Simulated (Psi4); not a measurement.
# PH3 (SMILES P): BHLYP/aug-cc-pVTZ

What is the vertical singlet–triplet gap of PH3 at BHLYP/aug-cc-pVTZ? 

The results are computed with Psi4 1.11.

2 further runs of the same task are left out: 2 set aside as unsound or not needed.

**What was measured.**

NIST CCCBDB quotes, for the gas: dipole moment 0.58 D.

The results are compared with them further down.

## 1. The molecule

The species is PH3 (4 atoms), meant as a singlet with charge 0. SMILES: `P`. Geometry: relaxed at PBE0-D4/def2-TZVP.

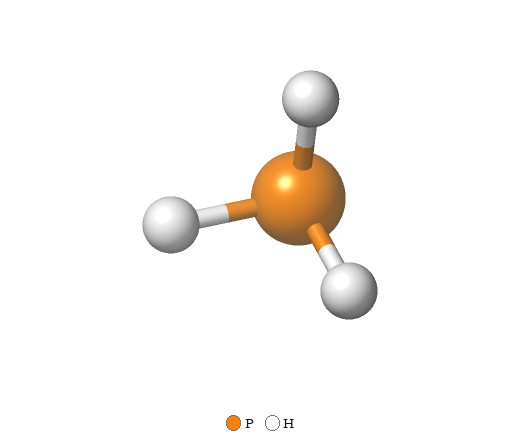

The structure, seen from a chosen angle (phosphorus orange, hydrogen white).

## 2. The energy at BHLYP/aug-cc-pVTZ

Input file h3p.py:

```python
import psi4

psi4.set_memory(1600000000)
psi4.set_num_threads(1)
psi4.core.set_output_file('output.dat', False)

mol = psi4.geometry("""
0 1
P      0.346000    -0.326500    -0.332800
H      0.630900    -0.034000     1.027000
H     -1.005500    -0.663000    -0.057200
H      0.028700     1.023500    -0.636900
units angstrom
symmetry c1
no_reorient
no_com
""")

psi4.set_options({
    'puream': True,
    'e_convergence': 1e-09,
    'd_convergence': 1e-08,
    'scf_type': 'pk',
    'dft_radial_points': 99,
    'dft_spherical_points': 590,
})

E, wfn = psi4.energy('bhhlyp/aug-cc-pVTZ', return_wfn=True)
psi4.oeprop(wfn, 'LOWDIN_CHARGES', 'WIBERG_LOWDIN_INDICES', 'MULLIKEN_CHARGES')
print(f'total energy {E:.8f} hartree = {E * 27.211386:.5f} eV')
for k, v in sorted(psi4.core.scalar_variables().items()):
    print(f'{k:45s} {v:18.10f}')
```

Started as:

```bash
$ python h3p.py
```

output.dat:

```text
[...]
  Running in c1 symmetry.
[...]
  Nuclear repulsion =   17.542621841641523
[...]
  Multiplicity = 1
[...]
  Nalpha       = 9
  Nbeta        = 9
[...]
    Number of basis functions: 119
[...]
   @RKS iter   1:  -343.11333237237011   -2.95364e-01   2.30572e-03 DIIS/ADIIS
[...]
   @RKS iter   8:  -343.15104290283404   -6.87805e-12   1.84663e-09 DIIS
[...]
    Orbital Energies [Eh]
    ---------------------
    Doubly Occupied:
       1A    -78.187211     2A     -6.914534     3A     -4.975474
       4A     -4.975474     5A     -4.972547     6A     -0.734157
       7A     -0.443572     8A     -0.443536     9A     -0.328615
[...]
  @RKS Final Energy:  -343.15104290283404
   => Energetics <=
    Nuclear Repulsion Energy =             17.5426218416415232
    One-Electron Energy =                -508.5030314004645220
    Two-Electron Energy =                 160.3032072053932779
    DFT Exchange-Correlation Energy =     -12.4938405494043128
    Empirical Dispersion Energy =           0.0000000000000000
    VV10 Nonlocal Energy =                  0.0000000000000000
    Total Energy =                       -343.1510429028340354
[...]
 Multipole Moments:
 ------------------------------------------------------------------------------------
     Multipole            Electronic (a.u.)      Nuclear  (a.u.)        Total (a.u.)
 ------------------------------------------------------------------------------------
 L = 1.  Multiply by 2.5417464519 to convert [e a0] to [Debye]
 Dipole X            :         -9.2974739            9.1540223           -0.1434516
 Dipole Y            :          8.7733472           -8.6379381            0.1354090
 Dipole Z            :          8.9423495           -8.8044230            0.1379265
 Magnitude           :                                                    0.2407025
[...]
  Mulliken Charges: (a.u.)
   Center  Symbol    Alpha    Beta     Spin     Total
       1     P     7.56336  7.56336  0.00000 -0.12672
       2     H     0.47889  0.47889  0.00000  0.04223
       3     H     0.47888  0.47888  0.00000  0.04224
       4     H     0.47887  0.47887  0.00000  0.04226
   Total alpha =  9.00000, Total beta =  9.00000, Total charge = -0.00000
  Lowdin Charges: (a.u.)
   Center  Symbol    Alpha    Beta     Spin     Total
       1     P     6.84042  6.84042  0.00000  1.31917
       2     H     0.71985  0.71985  0.00000 -0.43971
[...]
```

Standard output:

```text
total energy -343.15104290 hartree = -9337.61548 eV
CURRENT ENERGY                                   -343.1510429028
CURRENT REFERENCE ENERGY                         -343.1510429028
DD SOLVATION ENERGY                                 0.0000000000
DFT FUNCTIONAL TOTAL ENERGY                      -343.1510429028
DFT TOTAL ENERGY                                 -343.1510429028
DFT VV10 ENERGY                                     0.0000000000
DFT XC ENERGY                                     -12.4938405494
GRID ELECTRONS ALPHA                                9.0000000965
GRID ELECTRONS BETA                                 9.0000000965
GRID ELECTRONS TOTAL                               18.0000001930
NUCLEAR REPULSION ENERGY                           17.5426218416
ONE-ELECTRON ENERGY                              -508.5030314005
PCM POLARIZATION ENERGY                             0.0000000000
PE ENERGY                                           0.0000000000
SCF ITERATION ENERGY                             -343.1510429028
SCF ITERATIONS                                      8.0000000000
SCF TOTAL ENERGY                                 -343.1510429028
TWO-ELECTRON ENERGY                               160.3032072054
XC GRID RADIAL POINTS                              99.0000000000
XC GRID SPHERICAL POINTS                          590.0000000000
XC GRID TOTAL POINTS                           227385.0000000000
```

Run time: 23 s. Hardware: 1 thread of Intel Xeon Platinum 8259CL at 2.50GHz (Skylake/Cascade Lake), shared host; peak memory 0.9 GiB.

## 3. The triplet: energy and forces at UBHLYP/aug-cc-pVTZ

Input file input.in:

```
memory 1.6 GB

molecule mol {
  0 3
  P      0.346000    -0.326500    -0.332800
  H      0.630900    -0.034000     1.027000
  H     -1.005500    -0.663000    -0.057200
  H      0.028700     1.023500    -0.636900
  units angstrom
  symmetry c1
}

set {
  reference uks
  puream true
  e_convergence 1e-09
  d_convergence 1e-08
  scf_type pk
  dft_radial_points 99
  dft_spherical_points 590
  maxiter 100
}

E, wfn = gradient('bhhlyp/aug-cc-pVTZ', return_wfn=True)
oeprop(wfn, 'WIBERG_LOWDIN_INDICES', 'MULLIKEN_CHARGES', 'MAYER_INDICES')
```

Started as:

```bash
$ psi4 -i input.in -o input.out -n 1
```

input.out, cut to the lines that bear on the results:

```text
[...]
  Running in c1 symmetry.
[...]
  Nuclear repulsion =   17.542621841641523
[...]
  Multiplicity = 3
[...]
  Nalpha       = 10
  Nbeta        = 8
[...]
    Number of basis functions: 119
[...]
   @UKS iter   1:  -342.90259796062156   -8.46292e-02   1.91959e-03 ADIIS/DIIS
[...]
   @UKS iter  31:  -342.93332699031043   -1.01181e-10   8.99133e-09 DIIS
[...]
   @S^2 Observed:                2.007187741E+00
[...]
  @UKS Final Energy:  -342.93332699031043
   => Energetics <=
    Nuclear Repulsion Energy =             17.5426218416415232
    One-Electron Energy =                -507.4388069765393539
    Two-Electron Energy =                 159.4392234278323031
    DFT Exchange-Correlation Energy =     -12.4763652832449079
    Empirical Dispersion Energy =           0.0000000000000000
    VV10 Nonlocal Energy =                  0.0000000000000000
    Total Energy =                       -342.9333269903104338
[...]
 Multipole Moments:
 ------------------------------------------------------------------------------------
     Multipole            Electronic (a.u.)      Nuclear  (a.u.)        Total (a.u.)
 ------------------------------------------------------------------------------------
 L = 1.  Multiply by 2.5417464519 to convert [e a0] to [Debye]
 Dipole X            :          1.1424003           -1.2197313           -0.0773310
 Dipole Y            :         -1.1233934            1.1510724            0.0276790
 Dipole Z            :         -1.0716505            1.1733711            0.1017206
 Magnitude           :                                                    0.1307414
[...]
  -Total Gradient:
     Atom            X                  Y                   Z
    ------   -----------------  -----------------  -----------------
       1        0.001892563074    -0.043911334520     0.023662485399
       2       -0.007820904038     0.011143742585    -0.030598976819
       3        0.021632712325     0.022766972145    -0.010656697475
       4       -0.015704400082     0.010000660607     0.017593065329
[...]
  Mulliken Charges: (a.u.)
   Center  Symbol    Alpha    Beta     Spin     Total
       1     P     8.35593  6.81305  1.54288 -0.16898
       2     H     0.59975  0.36360  0.23615  0.03666
       3     H     0.59761  0.36487  0.23273  0.03752
       4     H     0.44672  0.45848 -0.01177  0.09480
   Total alpha = 10.00000, Total beta =  8.00000, Total charge = -0.00000
[...]
```

Wall time 1.8 min (1 thread of Intel Xeon Platinum 8259CL at 2.50GHz (Skylake/Cascade Lake), shared host); peak memory 0.9 GiB.

## 4. Results

At BHLYP/aug-cc-pVTZ:

| quantity | value |
| --- | --- |
| singlet: total energy | -343.15104 Eh |
| singlet: dipole moment | 0.61 D |
| singlet: HOMO energy | -8.94 eV |
| singlet: LUMO energy | 0.07 eV |
| singlet: HOMO–LUMO gap | 9.01 eV |
| triplet: total energy | -342.93333 Eh |
| triplet: dipole moment | 0.33 D |
| triplet: HOMO energy (highest over α and β) | -3.14 eV |
| triplet: ⟨S²⟩ | 2.007 |
| triplet: largest force on an atom | 2.567 eV/Å |
| vertical energy of the triplet above the singlet | 5.924 eV |

At this shape the triplet lies 5.92 eV (137 kcal/mol) above the singlet. At BHLYP/aug-cc-pVTZ: Experiment gives 0.58 D for the dipole moment (NIST CCCBDB), so the computed value is 0.03 D (5 %) too high.
